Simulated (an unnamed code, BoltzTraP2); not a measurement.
# SiC (Moissanite 3C): band edges, effective masses and transport

How do electrons and holes move in SiC (Moissanite 3C)? Find the band edges, their curvature and the transport coefficients against doping.

Method: DFT PBE, scalar-relativistic, plane waves, PAW, in the unnamed code.

Experimental background.

“Insight into the structural, elastic and electronic properties of a new orthorhombic 6O-SiC polytype” (2020, pmc:7200658) quotes from earlier work for SiC, cubic 3C zincblende (literature value): band gap (indirect gap) 2.4 eV [literature value; measurement temperature and method not stated].

### 1. Starting point

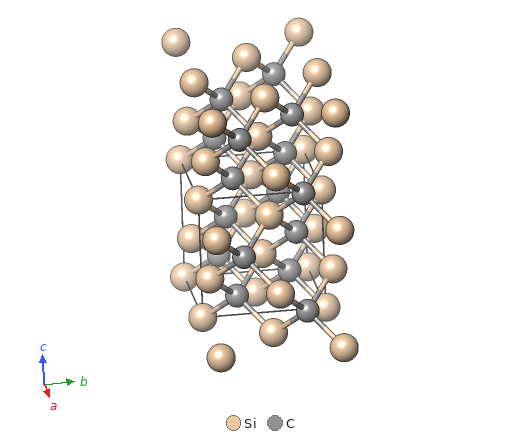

The starting structure, seen slightly off an axis (silicon light orange, carbon grey). 2×1×2 cells are drawn. This picture shows the conventional cell, with its axes. Bonds to atoms that aren't drawn are left out. Some periodic images of atoms are drawn too.

As a file:

```cif
data_structure
_symmetry_space_group_name_H-M 'P 1'
_symmetry_Int_Tables_number 1
_cell_length_a 3.0816
_cell_length_b 3.0816
_cell_length_c 3.0816
_cell_angle_alpha 60.000
_cell_angle_beta 60.000
_cell_angle_gamma 60.000
_cell_volume 20.69
loop_
_atom_site_label
_atom_site_type_symbol
_atom_site_fract_x
_atom_site_fract_y
_atom_site_fract_z
_atom_site_occupancy
Si1 Si 0.00000 0.00000 0.00000 1
C2 C 0.75000 0.75000 0.75000 1
```

### 2. A first look on a coarse mesh

A coarse mesh with broad smearing shows cheaply whether there is a gap and how far the cell is from rest. The later settings follow from it.

The input, input.yaml:

```yaml
crystal:
  lattice:
    - [0.0, 2.179, 2.179]
    - [2.179, 0.0, 2.179]
    - [2.179, 2.179, 0.0]
  atoms:
    - { symbol: Si, position: [0.0, 0.0, 0.0] }
    - { symbol: C, position: [0.75, 0.75, 0.75] }
kpoints:
  mp_grid: { grid: [8, 8, 8] }
hamiltonian:
  xc: pbe
scf:
  occupations: { method: gaussian, width: 0.05 }
output:
  forces: true
  stress: true
  eigenvalues: true
```

The run is started by

```
$ dft run input.yaml --threads 4 --pin off --max-ram 9216MiB --backend cpu --events-out ev --progress --plain --runs-dir out
```

Numbers of over 12 decimals in the logs are rounded to 6 here.

The log of the run:

```text
Engine: dft, x86_64-unknown-linux-gnu
Pseudopotentials: kind: paw
Pseudopotential: Si, paw, valence charge 4, recommended cutoff 420 eV (normal), Si.paw
Pseudopotential: C, paw, valence charge 4, recommended cutoff 420 eV (normal), C.paw
Functional definition: PBE
  parameter kappa = 0.804
  parameter beta = 0.066725
  exchange = pbe_x(kappa = kappa, mu = beta*pi^2/3)
  correlation = pbe_c(beta = beta)
Crystal: 2 atoms, lattice volume = 20.692 Å³
Basis set: ecut = 420 eV, 411 PW (Γ), exchange–correlation on 48×48×48 points (8 copies of the dense FFT grid, shifted against one another)
Bands: 8, of which v1, the nominal top of the filled ones, is band 4 counted from 1 (3 counted from 0)
Symmetry: 24 space group operations
Space group: F-43m (ITA 216), of the structure as read, at distance tolerance 2.7e-5 Å
k-points: 29 of 512 (time reversal used)
Non-local potential: Si, projectors of the file, l = 0: 2, l = 1: 2, l = 2: 2
Non-local potential: C, projectors of the file, l = 0: 2, l = 1: 2, l = 2: 1
PAW form: soft (Blöchl's): semilocal exchange-correlation on the pseudo side does not see the compensation charge
PAW one-centre angular grid: Si, 110 points (default); XC on 64 Gauss nodes
PAW one-centre angular grid: C, 110 points (default); XC on 64 Gauss nodes
Initial density: superposition of atomic densities (neutral atoms: chi_scale 0, normalization atom), corrected by the library's trained network
Initial wavefunctions: pseudopotential atomic-orbital guess
Functional: x = pbe(κ = 0.804, μ = 0.219515), c = pbe(β = 0.066725)
SCF iter   1: F=—  HF=-887.155855 eV  |F-HF|=—  |Δ(HF+E_count)|=         —  Δρ=2.20e-3  dr2=1.02e-3  ethr=1.77e-3  ⟨swp⟩=5.5  Hψ=1884  notcnv=0
preconditioner: auto → none  [insulator: Δε(μ)=1.336 eV  Ē_g=14.041 eV  σ=0.050 eV  W_gap=1.00  n_scr=0 (ndim 8)  ℏωp=23.1 eV  f_vac=0.000  D(μ)=0.00/eV (n_scr^D=0)  ε∞_Penn≈3.7]
SCF iter   2: F=—  HF=-887.155817 eV  |F-HF|=—  |Δ(HF+E_count)|=   3.83e-5  Δρ=8.25e-4  dr2=8.68e-5  ethr=1.27e-5  ⟨swp⟩=2.1  Hψ=549  notcnv=0
SCF iter   3: F=—  HF=-887.155830 eV  |F-HF|=—  |Δ(HF+E_count)|=   1.29e-5  Δρ=3.58e-4  dr2=6.35e-6  ethr=1.09e-6  ⟨swp⟩=2.6  Hψ=346  notcnv=0
SCF iter   4: F=—  HF=-887.155857 eV  |F-HF|=—  |Δ(HF+E_count)|=   2.65e-5  Δρ=4.01e-5  dr2=2.98e-7  ethr=7.93e-8  ⟨swp⟩=2.2  Hψ=339  notcnv=0
iter 5 did not close the SCF: its close was put off for the readings that it lacked (scf_convergence_deferred on its scf_iter line)
SCF iter   5: F=-887.155857 eV  HF=-887.155857 eV  |F-HF|=1.23e-9  |Δ(HF+E_count)|=   1.20e-7  Δρ=2.97e-6  dr2=1.06e-9  ethr=3.73e-9  ⟨swp⟩=2.2  Hψ=340  notcnv=0
SCF iter   6: F=-887.155857 eV  HF=-887.155857 eV  |F-HF|=4.02e-11  |Δ(HF+E_count)|=   1.35e-9  Δρ=4.16e-7  dr2=2.05e-11  ethr=1.33e-11  ⟨swp⟩=1.6  Hψ=705  notcnv=0
SCF 1 converged in 6 iterations: F = -887.155857 eV  dr2 = 2.05e-11
  greatest PAW one-centre occupation: 0.645 electrons in one spin orbital (limit 2), on the C atom at site 1 (counted from 0), in its partial waves of l = 0
SCF converged after 6 iterations
Free energy (F): -887.155857 eV
Harris-Foulkes:  -887.155857 eV  (|F-HF|=4.02e-11)
Internal energy: -887.155857 eV  (E = F + TS)
E sigma→0 (E₀):  -887.155857 eV
Fermi energy:    10.159922 eV
--- Per-component energies (eV) ---
  E_band       = 28.701197
  E_kinetic    = 135.732770
  E_local      = -104.417977  (includes V_loc(G=0)·N_el)
  E_nonlocal   = 51.846276
  E_hartree    = 32.063244
  E_xc         = -105.503970
  E_vxc        = -109.370898  (∫ρ·V_xc dr)
  E_paw        = -612.092431  (= ΣΔE_a)
  E_vpaw       = -9.215451  (= ΣTr[D̂ρ^β])
  E_aug_tail   = 0.000011  (compensation charges beyond the density's cutoff)
  E_ewald      = -284.783780
  E_smearing   = -0.000000  (= −TS)
  E_closure    = 0.000000  (closes the sum)
  Σ components = -887.155857   (vs F -887.155857, Δ=0.00e0)
--- Forces (eV/Å), atoms counted from 1 ---
  atom   1  Si    -0.00000000     0.00000000     0.00000000
  atom   2  C      0.00000000    -0.00000000     0.00000000
  max |Σ_I F_I| component: 3.70e-17 eV/Å
--- Stress (GPa, compression-positive) ---
        3.269509      -0.000000       0.000000
       -0.000000       3.269509       0.000000
       -0.000000       0.000000       3.269509
  P = ⅓ Tr σ = 3.2695 GPa (32.695 kbar)
--- Band table (eV; the first three rows and the last of 29) ---
  k-point 0: bands = ["-5.9237", "9.4806", "9.4806", "9.4806", "15.6941", "16.7894", "16.7894", "16.7894"]
  k-point 1: bands = ["-5.6190", "7.9968", "9.2799", "9.2799", "15.9420", "17.1402", "17.1402", "17.3076"]
  k-point 2: bands = ["-4.7280", "5.1884", "8.8748", "8.8748", "15.4634", "17.3890", "17.3890", "18.8225"]
  k-point 28: bands = ["-0.6739", "2.4574", "4.4934", "4.7956", "14.6883", "18.9174", "18.9356", "19.2514"]
```

It took 0.19 s on 4 threads of Intel Xeon 6975P-C (Granite Rapids), shared host; peak memory 0.33 GiB.

In the SCF lines HF is the Harris–Foulkes energy and dr2 the Hartree energy of the density residual, in eV; the loop may stop once dr2 is under the threshold and the program's other checks hold. Hψ counts applications of the Hamiltonian.

This step gave:

| Property | Result |
| --- | --- |
| free energy | -887.1559 eV |
| pressure | 3.270 GPa |
| energy per atom | -443.5779 eV |
| volume per atom | 10.35 Å³ |
| VBM k | 0, 0, 0 |
| CBM k | 0, -0.5, -0.5 |
| gap on the ground-state mesh | 1.359 eV |
| direct gap on the ground-state mesh | 4.545 eV |

The cell starts compressed (3.3 GPa), and the mesh shows a gap of 1.36 eV.

### 3. Run at the given cell

The cell keeps its given size, so that the results do not carry the functional's error in volume. Symmetry or small forces leave the ions in place.

input.yaml, the sections that differ from step 2:

```yaml
kpoints:
  mp_grid: { grid: [10, 10, 10] }
scf:
  occupations: { method: gaussian, width: 0.02 }
output:
  forces: true
  stress: true
  eigenvalues: true
  populations: true
  write_density: true
  write_potential: true
  elf: true
  volumetric_format: npy
# crystal, hamiltonian: as in step 2
```

The log of the run:

```text
[...]
Crystal: 2 atoms, lattice volume = 20.692 Å³
Basis set: ecut = 420 eV, 411 PW (Γ), exchange–correlation on 48×48×48 points (8 copies of the dense FFT grid, shifted against one another)
Bands: 8, of which v1, the nominal top of the filled ones, is band 4 counted from 1 (3 counted from 0)
Symmetry: 24 space group operations
[...]
k-points: 47 of 1000 (time reversal used)
[...]
SCF iter   1: F=—  HF=-887.156966 eV  |F-HF|=—  |Δ(HF+E_count)|=         —  Δρ=2.26e-3  dr2=1.09e-3  ethr=1.77e-3  ⟨swp⟩=6.1  Hψ=3156  notcnv=0
[...]
SCF iter   6: F=-887.156988 eV  HF=-887.156988 eV  |F-HF|=3.18e-11  |Δ(HF+E_count)|=   2.34e-9  Δρ=3.24e-7  dr2=9.58e-12  ethr=9.44e-12  ⟨swp⟩=4.5  Hψ=1687  notcnv=0
SCF 1 converged in 6 iterations: F = -887.156988 eV  dr2 = 9.58e-12
[...]
SCF converged after 6 iterations
Free energy (F): -887.156988 eV
[...]
Internal energy: -887.156988 eV  (E = F + TS)
E sigma→0 (E₀):  -887.156988 eV
Fermi energy:    10.159343 eV
[...]
--- Stress (GPa, compression-positive) ---
        3.270198      -0.000000       0.000000
       -0.000000       3.270198       0.000000
       -0.000000       0.000000       3.270198
  P = ⅓ Tr σ = 3.2702 GPa (32.702 kbar)
--- Band table (eV; the first three rows and the last of 47) ---
[...]
--- Löwdin populations: 2 sites ---
  site symbol       q [e]
     0     Si      2.9459
     1      C      4.9773
  spilling = 0.009598 (of n_electrons = 8.000000)
```

Run time: 0.27 s. Hardware: 4 threads; peak memory 0.35 GiB; 0.76 s of CPU time.

This step gave:

| Item | Value |
| --- | --- |
| free energy | -887.1570 eV |
| energy per atom | -443.5785 eV |
| direct gap on the ground-state mesh | 4.546 eV |

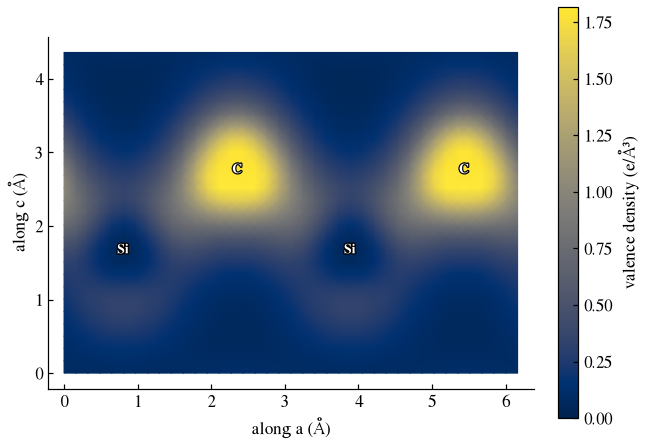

Valence density in the ac plane of a cell with a along [110], b along [-110] and c along [001] of the cube at fractional y = 0.000, with atoms of Si and C within 0.2 Å of it. It is the smooth field of the valence electrons, not physical close to the nuclei. The map starts off the cell's origin, so that atoms lie inside it.

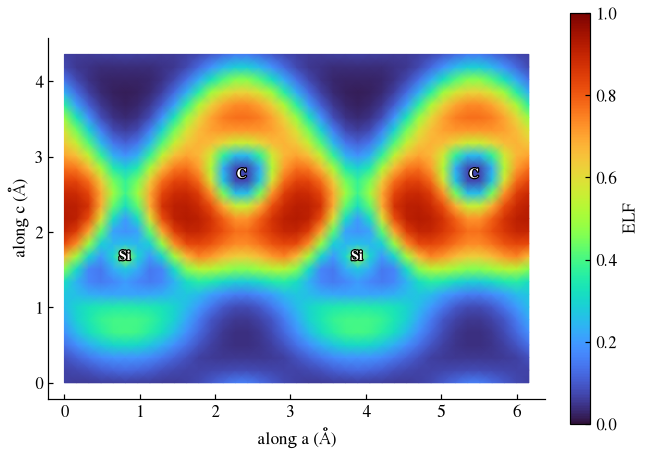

ELF in the ac plane of a cell with a along [110], b along [-110] and c along [001] of the cube at fractional y = 0.000, with atoms of Si and C within 0.2 Å of it. It is the smooth field of the valence electrons, not physical close to the nuclei. The map starts off the cell's origin, so that atoms lie inside it.

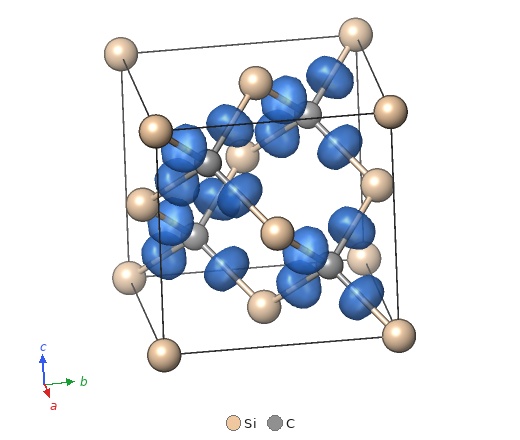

Surface of ELF = 0.84. Bonds to atoms that aren't drawn are left out.

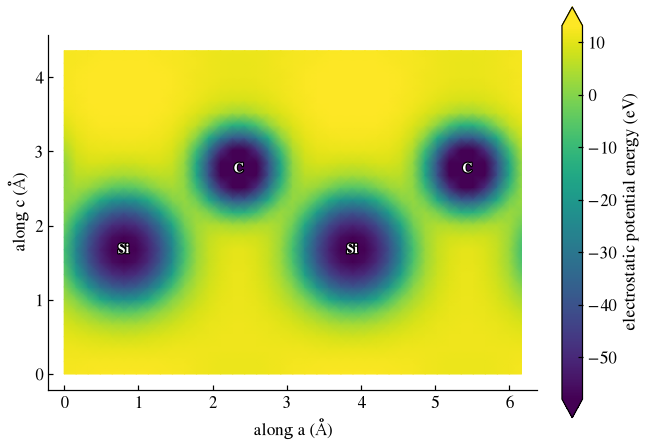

Electrostatic potential energy in the ac plane of a cell with a along [110], b along [-110] and c along [001] of the cube at fractional y = 0.000, with atoms of Si and C within 0.2 Å of it. With pseudopotentials it is smooth inside the atoms' cores, unlike the true potential. The map starts off the cell's origin, so that atoms lie inside it.

### 4. Bands over the whole zone

Transport needs the bands over the whole zone. They are solved at fixed density on 24×24×24 points, with empty bands.

input.yaml, the sections that differ from step 3:

```yaml
kpoints:
  mp_grid: { grid: [10, 10, 10] }
  band_path:
    path:
      - [[0.0, 0.0, 0.0], [-0.5, -0.5, 0.0], [-0.375, -0.375, 0.25]]
      - [[-0.375, 0.0, 0.375], [0.0, 0.0, 0.0], [0.0, 0.0, 0.5], [-0.5, -0.25, 0.25], [-0.5, -0.5, 0.0]]
    npoints: 8
scf:
  occupations: { method: gaussian, width: 0.01 }
  n_extra_bands: 8
output:
  eigenvalues: true
  boltztrap: { nscf_kmesh: [24, 24, 24] }
checkpoint:
  read: start.run
  write: ck
  compress: false
  write_wavefunctions: false
  write_every: 100000
# crystal, hamiltonian: as in step 3
```

The log of the run:

```text
Warning: checkpoint.read: basis.xc_grid differs: saved 2, current 1 (points along each axis for each point of the dense box; where the key is left out runs that use forces, runs that use the stress, dielectric runs by a finite field, finite-displacement phonons, runs of phonons.displacement_patterns under a GGA or a meta-GGA, phonons by method: dfpt, dielectric runs by the response, runs on support functions, runs on [...]
[...]
Crystal: 2 atoms, lattice volume = 20.692 Å³
Basis set: ecut = 420 eV, 411 PW (Γ)
Bands: 12, of which v1, the nominal top of the filled ones, is band 4 counted from 1 (3 counted from 0)
Symmetry: 24 space group operations
[...]
k-points: 47 of 1000 (time reversal used)
[...]
iter 1 solved again at ethr=1.25e-7 eV; its pass at ethr=3.10e-3 eV (dr2=9.97e-6 eV) is discarded
SCF iter   1: F=—  HF=-887.156991 eV  |F-HF|=—  |Δ(HF+E_count)|=         —  Δρ=7.16e-7  dr2=6.60e-11  ethr=1.25e-7  ⟨swp⟩=3.1  Hψ=5553  notcnv=0
eigensolver tolerance schedule: the retry pair's looser diagonalisation over-reported the residual by 150942.45 of it (diagonalisation noise at an unbounded share of the residual, at the tolerance the schedule requests for it); recorded, not acted on — ethr = c·dr2/N_el stays at c = 1.0e-1
[...]
SCF iter   2: F=-887.156991 eV  HF=-887.156991 eV  |F-HF|=8.19e-12  |Δ(HF+E_count)|=  5.02e-11  Δρ=3.01e-7  dr2=9.24e-12  ethr=1.00e-12  ⟨swp⟩=3.9  Hψ=1656  notcnv=0
SCF 1 converged in 2 iterations: F = -887.156991 eV  dr2 = 9.24e-12
[...]
NSCF: frozen V_eff on 50 k-points
[...]
SCF converged after 2 iterations
Free energy (F): -887.156991 eV
[...]
Internal energy: -887.156991 eV  (E = F + TS)
E sigma→0 (E₀):  -887.156991 eV
Fermi energy:    10.159334 eV
[...]
--- Band table (eV; the first three rows and the last of 47) ---
  k-point 0: bands = [-5.9243, 9.4796, 9.4796, 9.4796, 15.6933, 16.7893, 16.7893, 16.7893, ... 4 higher]
  k-point 1: bands = [-5.7289, 8.4712, 9.3460, 9.3460, 15.9607, 17.0320, 17.0320, 17.0581, ... 4 higher]
  k-point 2: bands = [-5.1514, 6.3515, 9.0392, 9.0392, 15.6774, 17.3902, 17.3902, 18.2526, ... 4 higher]
  k-point 46: bands = [-0.6988, 2.3441, 4.6856, 4.9084, 14.1642, 17.5362, 19.5053, 20.6798, ... 4 higher]
```

Wall time 1 s (4 threads); peak memory 0.36 GiB; 3.5 s of CPU time.

Electronic bands along the path, in eV, zero at the Fermi level of the run; v1 is the highest filled band, c1 the lowest empty one:

| point | v3 | v2 | v1 | c1 | c2 |
| --- | --- | --- | --- | --- | --- |
| Γ | -0.68 | -0.68 | -0.68 | 5.53 | 6.63 |
| X | -8.48 | -3.87 | -3.87 | 0.68 | 3.65 |
| U | -7.95 | -6.22 | -3.27 | 2.43 | 7.09 |
| jump to K | -7.95 | -6.22 | -3.27 | 2.43 | 7.09 |
| Γ | -0.68 | -0.68 | -0.68 | 5.53 | 6.63 |
| L | -9.21 | -1.73 | -1.73 | 4.75 | 6.55 |
| W | -7.70 | -5.67 | -5.36 | 4.53 | 8.76 |
| X | -8.48 | -3.87 | -3.87 | 0.68 | 3.65 |

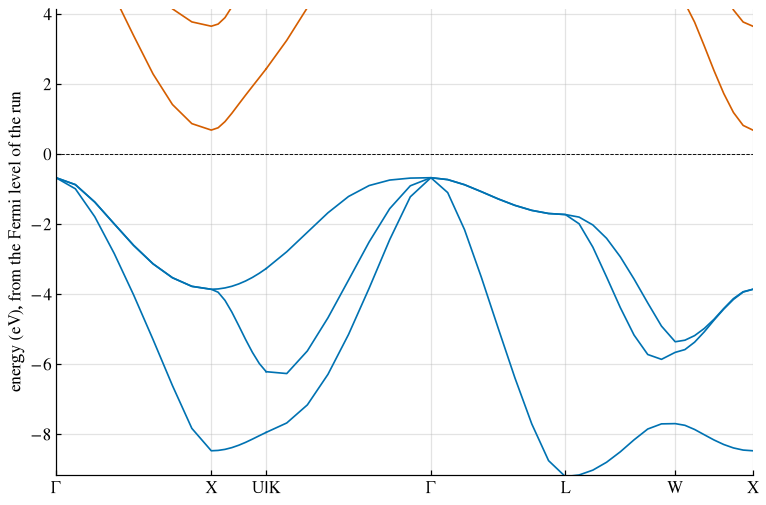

Electronic bands along the path; lines of filled and empty bands in two colours.

The path shows an indirect gap of 1.36 eV (valence top at Γ, conduction bottom at X). The least direct gap is 4.55 eV.

### 5. Curvature at the band edges

The curvature is taken from levels at small steps around each extremum, in 13 directions and at two step lengths.

input.yaml, the sections that differ from step 4:

```yaml
kpoints:
  mp_grid: { grid: [10, 10, 10] }
output:
  eigenvalues: true
  eigenstates:
    kpoints:
      - [0.0, -0.5, -0.5]
      - [0.0, -0.497225611, -0.497225611]
      - [0.002774389, -0.5, -0.497225611]
      - [0.002774389, -0.497225611, -0.5]
      - [0.001961789, -0.498038211, -0.496076421]
      - [-0.001961789, -0.498038211, -0.5]
      - [0.001961789, -0.496076421, -0.498038211]
      - [-0.001961789, -0.5, -0.498038211]
      [... 98 more points cut here ...]
# crystal, hamiltonian, scf, checkpoint: as in step 4
```

The log of the run:

```text
[...]
Crystal: 2 atoms, lattice volume = 20.692 Å³
Basis set: ecut = 420 eV, 411 PW (Γ)
Bands: 12, of which v1, the nominal top of the filled ones, is band 4 counted from 1 (3 counted from 0)
Symmetry: 24 space group operations
[...]
k-points: 47 of 1000 (time reversal used)
[...]
SCF iter   2: F=-887.156991 eV  HF=-887.156991 eV  |F-HF|=8.19e-12  |Δ(HF+E_count)|=  5.02e-11  Δρ=3.01e-7  dr2=9.24e-12  ethr=1.00e-12  ⟨swp⟩=3.9  Hψ=1656  notcnv=0
SCF 1 converged in 2 iterations: F = -887.156991 eV  dr2 = 9.24e-12
[...]
SCF converged after 2 iterations
Free energy (F): -887.156991 eV
[...]
Internal energy: -887.156991 eV  (E = F + TS)
E sigma→0 (E₀):  -887.156991 eV
Fermi energy:    10.159334 eV
[...]
--- Band table (eV; the first three rows and the last of 47) ---
  k-point 0: bands = [-5.9243, 9.4796, 9.4796, 9.4796, 15.6933, 16.7893, 16.7893, 16.7893, ... 4 higher]
  k-point 1: bands = [-5.7289, 8.4712, 9.3460, 9.3460, 15.9607, 17.0320, 17.0320, 17.0581, ... 4 higher]
  k-point 2: bands = [-5.1514, 6.3515, 9.0392, 9.0392, 15.6774, 17.3902, 17.3902, 18.2526, ... 4 higher]
  k-point 46: bands = [-0.6988, 2.3441, 4.6856, 4.9084, 14.1642, 17.5362, 19.5053, 20.6798, ... 4 higher]
```

The job ended after 0.44 s (4 threads; peak memory 0.34 GiB).

This step gave:

- gap: 1.359 eV
- least direct gap at the extrema: 4.546 eV

Principal masses from central differences at 0.008 and 0.03 1/Å; none where several bands meet, where no mass tensor could be fitted or where the gap at the point is too small for a parabola. Band extrema:

| band | point | k1 | k2 | k3 | valleys in the zone | degeneracy | E - E_VBM (eV) | direct gap there (eV) | m1 (m_e) | m2 (m_e) | m3 (m_e) | DOS mass of one valley (m_e) | conductivity mass (m_e) | non-parabolicity (1/eV) |
| --- | --- | --- | --- | --- | --- | --- | --- | --- | --- | --- | --- | --- | --- | --- |
| conduction | X | 0 | -0.5 | -0.5 | 3 | 1 | 1.359 | 4.546 | 0.218 | 0.218 | 0.631 | 0.311 | 0.279 | - |
| valence | Γ | 0 | 0 | 0 | 1 | 3 | 0 | 6.214 | - | - | - | - | - | - |

Cartesian directions of the cell. Directional masses, by row:

| band | point | branch from the edge | offset from the edge (eV) | m along 100 (m_e) | m along 010 (m_e) | m along 001 (m_e) | m along 110 (m_e) | m along 101 (m_e) | m along 011 (m_e) | m along 111 (m_e) |
| --- | --- | --- | --- | --- | --- | --- | --- | --- | --- | --- |
| conduction | X | 1 | 0 | 0.665 | 0.216 | 0.216 | 0.319 | 0.319 | 0.222 | 0.281 |
| valence | Γ | 1 | 0 | 0.595 | 0.595 | 0.595 | 14.8 | 14.8 | 14.8 | 1.65 |
| valence | Γ | 2 | 0 | 0.595 | 0.595 | 0.595 | 0.595 | 0.595 | 0.595 | 1.65 |
| valence | Γ | 3 | 0 | 0.368 | 0.368 | 0.368 | 0.231 | 0.231 | 0.231 | 0.205 |

Band alignment, in eV, zero at the valence-band maximum:

|  | energy (eV) |
| --- | --- |
| conduction X | 1.36 |
| valence Γ | 0.00 |
| valence Γ | 0.00 |
| valence Γ | 0.00 |

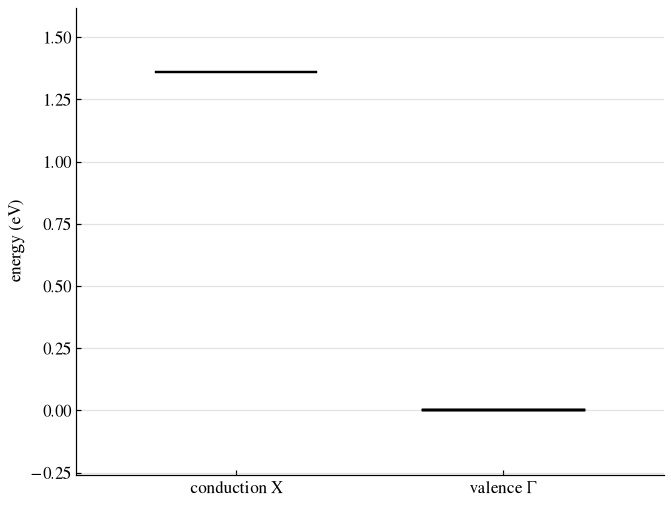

Band alignment.

The refined gap is 1.359 eV, within a few meV of the value on the ground-state mesh. The valence top is threefold here, which spin–orbit coupling would split.

(Part 1 of 2 ends here.)

[Launcher and loader lines and one remark on files are left out of these logs.]

[Logs are printed without paths, hosts, clocks, repeated set-up lines and the standing remarks that a program may print on its own settings, such as how far it seeks lower states.]

[Hosts, paths, dates, database ids (printed as entryN), source tags and the programs' standing remarks are cut or masked in the printed files.]
